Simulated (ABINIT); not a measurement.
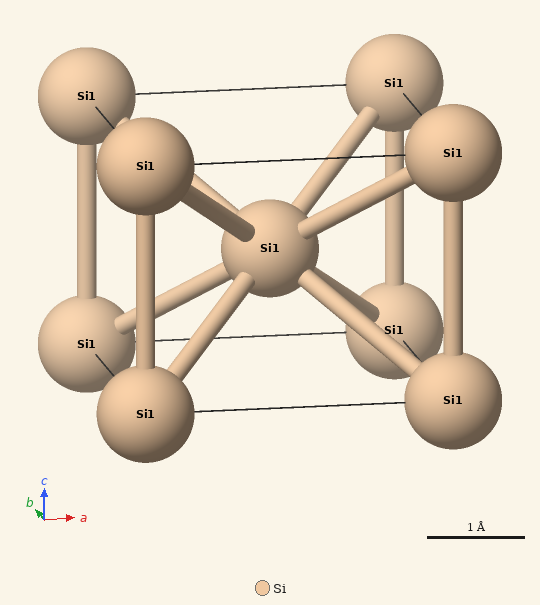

*The input geometry (ball-and-stick view of the cell 2 times as large as that of the calculation, set on its symmetry axes, seen at an oblique angle; atoms are numbered from 1 in the order of the input). An atom can appear more than once, as a periodic image.*

## Si: single-point calculation

The run: single-point calculation of Si (I4/mmm, 1 atom in the cell). Method and program: Kohn-Sham DFT of a periodic cell, PBE, PseudoDojo NC SR PBE v0.4.1 standard, no spin polarisation (ABINIT 10.8.3).

The structure derives from a Materials Project entry.

## Input file
```
pp_dirpath "./"
pseudos "Si.upf"

acell 2.6527297811 2.6527297811 2.6527297811 Angstrom
rprim
    -0.6132983998     0.6132983998     0.4977249697
     0.6132983998    -0.6132983998     0.4977249697
     0.6132983998     0.6132983998    -0.4977249697
ntypat 1
znucl 14
natom 1
typat 1
xred
     0.0000000000     0.0000000000     0.0000000000

ecut 14.0

kptopt 1
ngkpt 10 10 10
nshiftk 1
shiftk 0.0 0.0 0.0

ixc 11

nband 6
occopt 3
tsmear 0.05 eV

nstep 100
tolvrs 1.0e-10

iomode 3
prtwf 0
prtden 0
prteig 0
prtebands 0
```

Run on 4 threads of Intel Xeon @ 2.50GHz (Skylake/Cascade Lake), 16 GiB of memory available, shared host.

Launched with:
```bash
mpirun --bind-to none -np 4 abinit run.abi > log 2>&1
```

## Log
```
.Version 10.8.3 of ABINIT
 Symmetries : space group I4/m m m (#139); Bravais tI (body-center tetrag.)
================================================================================
 Values of the parameters that define the memory need of the present run
     intxc =       0    ionmov =       0      iscf =       7    lmnmax =       6
     lnmax =       6     mgfft =      18  mpssoang =       3    mqgrid =    3001
     natom =       1  nloc_mem =       1    nspden =       1   nspinor =       1
    nsppol =       1      nsym =      16    n1xccc =    2501    ntypat =       1
    occopt =       3   xclevel =       2
       mpw =         241          nfft =        5832          nkpt =         102
================================================================================
================================================================================

--------------------------------------------------------------------------------
------------- Echo of variables that govern the present computation ------------
--------------------------------------------------------------------------------
 -outvars: echo values of preprocessed input variables --------
            acell      5.0129327723E+00  5.0129327723E+00  5.0129327723E+00 Bohr
              amu      2.80855000E+01
             ecut      1.40000000E+01 Hartree
                       outvar_i_n : Printing only first  50 k-points.
              ixc          11
                       outvar_i_n : Printing only first  50 k-points.
         kptrlatt       10    0    0      0   10    0      0    0   10
          kptrlen      4.99012362E+01
            natom           1
            nband           6
            ngfft          18      18      18
             nkpt         102
            nstep         100
             nsym          16
           ntypat           1
                       prtocc : prtvol=0, do not print more k-points.
           occopt           3
           prtden           0
        prtebands           0
           prteig           0
            prtwf           0
            rprim     -6.1329839980E-01  6.1329839980E-01  4.9772496970E-01
                       6.1329839980E-01 -6.1329839980E-01  4.9772496970E-01
                       6.1329839980E-01  6.1329839980E-01 -4.9772496970E-01
          spgroup         139
           tolvrs      1.00000000E-10
           tsmear      1.83746611E-03 Hartree
            typat      1
                       outvars : Printing only first  50 k-points.
            znucl       14.00000

================================================================================

 chkinp: Checking input parameters for consistency.

================================================================================
== DATASET  1 ==================================================================

--- !DatasetInfo
iteration_state: {dtset: 1, }
dimensions: {natom: 1, nkpt: 102, mband: 6, nsppol: 1, nspinor: 1, nspden: 1, mpw: 241, }
cutoff_energies: {ecut:  14.0, pawecutdg:  -1.0, }
electrons: {nelect:   4.00000000E+00, charge:   0.00000000E+00, occopt:   3.00000000E+00, tsmear:   1.83746611E-03, }
meta: {optdriver: 0, ionmov: 0, optcell: 0, iscf: 7, paral_kgb: 0, }
...

 Exchange-correlation functional for the present dataset will be:
  GGA: Perdew-Burke-Ernzerhof functional - ixc=11
  J.P.Perdew, K.Burke, M.Ernzerhof, PRL 77, 3865 (1996)

 Real(R)+Recip(G) space primitive vectors, cartesian coordinates (Bohr,Bohr^-1):
 R(1)= -3.0744236  3.0744236  2.4950618  G(1)=  0.0000000  0.1626321  0.2003958
 R(2)=  3.0744236 -3.0744236  2.4950618  G(2)=  0.1626321  0.0000000  0.2003958
 R(3)=  3.0744236  3.0744236 -2.4950618  G(3)=  0.1626321  0.1626321  0.0000000
 Unit cell volume ucvol=  9.4334103E+01 bohr^3
 Angles (23,13,12)=  1.04343234E+02  1.04343234E+02  1.20300802E+02 degrees

 getcut: wavevector=  0.0000  0.0000  0.0000  ngfft=  18  18  18
         ecut(hartree)=     14.000   => boxcut(ratio)=   2.13554

--- Pseudopotential description ------------------------------------------------
- pspini: atom type   1  psp file is ./Si.upf
12 -101130 2 -1 1510                          pspcod,pspxc,lmax,lloc,mmax
     nproj     2     2     2

   3.73728624E+01                                ecore*ucvol(ha*bohr**3)
--------------------------------------------------------------------------------

================================================================================

--- !BeginCycle
iteration_state: {dtset: 1, }
solver: {iscf: 7, nstep: 100, nline: 4, wfoptalg: 0, }
tolerances: {tolvrs: 1.00E-10, }
...

     iter   Etot(hartree)      deltaE(h)  residm     vres2
 ETOT  1  -4.2125996333526    -4.213E+00 3.818E-02 3.600E-01
 ETOT  2  -4.2137841401980    -1.185E-03 1.807E-03 6.268E-03
 ETOT  3  -4.2137866650034    -2.525E-06 1.366E-03 4.147E-05
 ETOT  4  -4.2137866829278    -1.792E-08 8.317E-04 1.851E-07
 ETOT  5  -4.2137866829848    -5.695E-11 6.365E-04 1.445E-09
 ETOT  6  -4.2137866829853    -4.627E-13 3.265E-04 4.233E-12

 At SCF step    6       vres2   =  4.23E-12 < tolvrs=  1.00E-10 =>converged.

 Cartesian components of stress tensor (hartree/bohr^3)
  sigma(1 1)= -1.45269440E-04  sigma(3 2)=  0.00000000E+00
  sigma(2 2)= -1.45269440E-04  sigma(3 1)=  0.00000000E+00
  sigma(3 3)= -9.20260124E-05  sigma(2 1)=  0.00000000E+00

--- !ResultsGS
iteration_state: {dtset: 1, }
comment   : Summary of ground state results
lattice_vectors:
- [ -3.0744236,   3.0744236,   2.4950618, ]
- [  3.0744236,  -3.0744236,   2.4950618, ]
- [  3.0744236,   3.0744236,  -2.4950618, ]
lattice_lengths: [   5.01293,    5.01293,    5.01293, ]
lattice_angles: [104.343, 104.343, 120.301, ] # degrees, (23, 13, 12)
lattice_volume:   9.4334103E+01
convergence: {deltae: -4.627E-13, res2:  4.233E-12, residm:  3.265E-04, diffor: null, }
etotal    :  -4.21378668E+00
entropy   :   0.00000000E+00
fermie    :   3.10103533E-01
cartesian_stress_tensor: # hartree/bohr^3
- [ -1.45269440E-04,   0.00000000E+00,   0.00000000E+00, ]
- [  0.00000000E+00,  -1.45269440E-04,   0.00000000E+00, ]
- [  0.00000000E+00,   0.00000000E+00,  -9.20260124E-05, ]
pressure_GPa:   3.7518E+00
xred      :
- [  0.0000E+00,   0.0000E+00,   0.0000E+00, Si]
cartesian_forces: # hartree/bohr
- [ -0.00000000E+00,  -0.00000000E+00,  -0.00000000E+00, ]
force_length_stats: {min:   0.00000000E+00, max:   0.00000000E+00, mean:   0.00000000E+00, }
...

 Integrated electronic density in atomic spheres:
 ------------------------------------------------
 Atom  Sphere_radius  Integrated_density
    1        2.00000          1.70071678
================================================================================

 ----iterations are completed or convergence reached----

 Mean square residual over all n,k,spin=   13.796E-07; max=  32.655E-05
 reduced coordinates (array xred) for    1 atoms
       0.000000000000      0.000000000000      0.000000000000
 rms dE/dt=  0.0000E+00; max dE/dt=  0.0000E+00; dE/dt below (all hartree)
    1       0.000000000000      0.000000000000      0.000000000000

 cartesian coordinates (angstrom) at end:
    1      0.00000000000000     0.00000000000000     0.00000000000000

 cartesian forces (hartree/bohr) at end:
    1     -0.00000000000000    -0.00000000000000    -0.00000000000000
 frms,max,avg= 0.0000000E+00 0.0000000E+00   0.000E+00  0.000E+00  0.000E+00 h/b

 cartesian forces (eV/Angstrom) at end:
    1     -0.00000000000000    -0.00000000000000    -0.00000000000000
 frms,max,avg= 0.0000000E+00 0.0000000E+00   0.000E+00  0.000E+00  0.000E+00 e/A
 length scales=  5.012932772318  5.012932772318  5.012932772318 bohr
              =  2.652729781100  2.652729781100  2.652729781100 angstroms
 Fermi (or HOMO) energy (hartree) =   0.31010   Average Vxc (hartree)=  -0.40999
 Eigenvalues (hartree) for nkpt= 102  k points:
 kpt#   1, nband=  6, wtk=  0.00100, kpt=  0.0000  0.0000  0.0000 (reduced coord)
  -0.23055    0.66339    0.68518    0.68518    0.78923    0.82351
      occupation numbers for kpt#   1
   2.00000    0.00000    0.00000    0.00000    0.00000    0.00000
 prteigrs : prtvol=0 or 1, do not print more k-points.

--- !EnergyTerms
iteration_state     : {dtset: 1, }
comment             : Components of total free energy in Hartree
kinetic             :  1.58857944118038E+00
hartree             :  1.75177569146666E-02
xc                  : -1.57666562434158E+00
Ewald energy        : -5.06666338595403E+00
psp_core            :  3.96175521197332E-01
local_psp           : -1.32993662168964E-01
non_local_psp       :  5.60407268887327E-01
internal            : -4.21364268428487E+00
'-kT*entropy'       : -1.43998700389514E-04
total_energy        : -4.21378668298526E+00
total_energy_eV     : -1.14662976988883E+02
band_energy         :  3.89483520250913E-01
...

 Cartesian components of stress tensor (hartree/bohr^3)
  sigma(1 1)= -1.45269440E-04  sigma(3 2)=  0.00000000E+00
  sigma(2 2)= -1.45269440E-04  sigma(3 1)=  0.00000000E+00
  sigma(3 3)= -9.20260124E-05  sigma(2 1)=  0.00000000E+00

-Cartesian components of stress tensor (GPa)         [Pressure=  3.7518E+00 GPa]
- sigma(1 1)= -4.27397448E+00  sigma(3 2)=  0.00000000E+00
- sigma(2 2)= -4.27397448E+00  sigma(3 1)=  0.00000000E+00
- sigma(3 3)= -2.70749876E+00  sigma(2 1)=  0.00000000E+00

== END DATASET(S) ==============================================================
================================================================================

 -outvars: echo values of variables after computation  --------
            acell      5.0129327723E+00  5.0129327723E+00  5.0129327723E+00 Bohr
           etotal     -4.2137866830E+00
            fcart     -0.0000000000E+00 -0.0000000000E+00 -0.0000000000E+00
            rprim     -6.1329839980E-01  6.1329839980E-01  4.9772496970E-01
                       6.1329839980E-01 -6.1329839980E-01  4.9772496970E-01
                       6.1329839980E-01  6.1329839980E-01 -4.9772496970E-01
           strten     -1.4526943973E-04 -1.4526943973E-04 -9.2026012367E-05
                       0.0000000000E+00  0.0000000000E+00  0.0000000000E+00
 Calculation completed.
```

## Key numbers

| quantity | value |
| --- | --- |
| outcome | converged |
| space group (tolerance 0.01 Å) | I4/mmm (139) |
| electrons treated | 4 |
| free energy | −114.6630 eV |
| Fermi energy | 8.438 eV |
| gap on the k-point mesh | none (metallic) |
| pressure | 3.75 GPa |
| largest force (length of the vector) | under 0.001 eV/Å |
| wall time | 2.1 s (CPU time 8.2 s) |
| peak memory | 0.24 GiB |
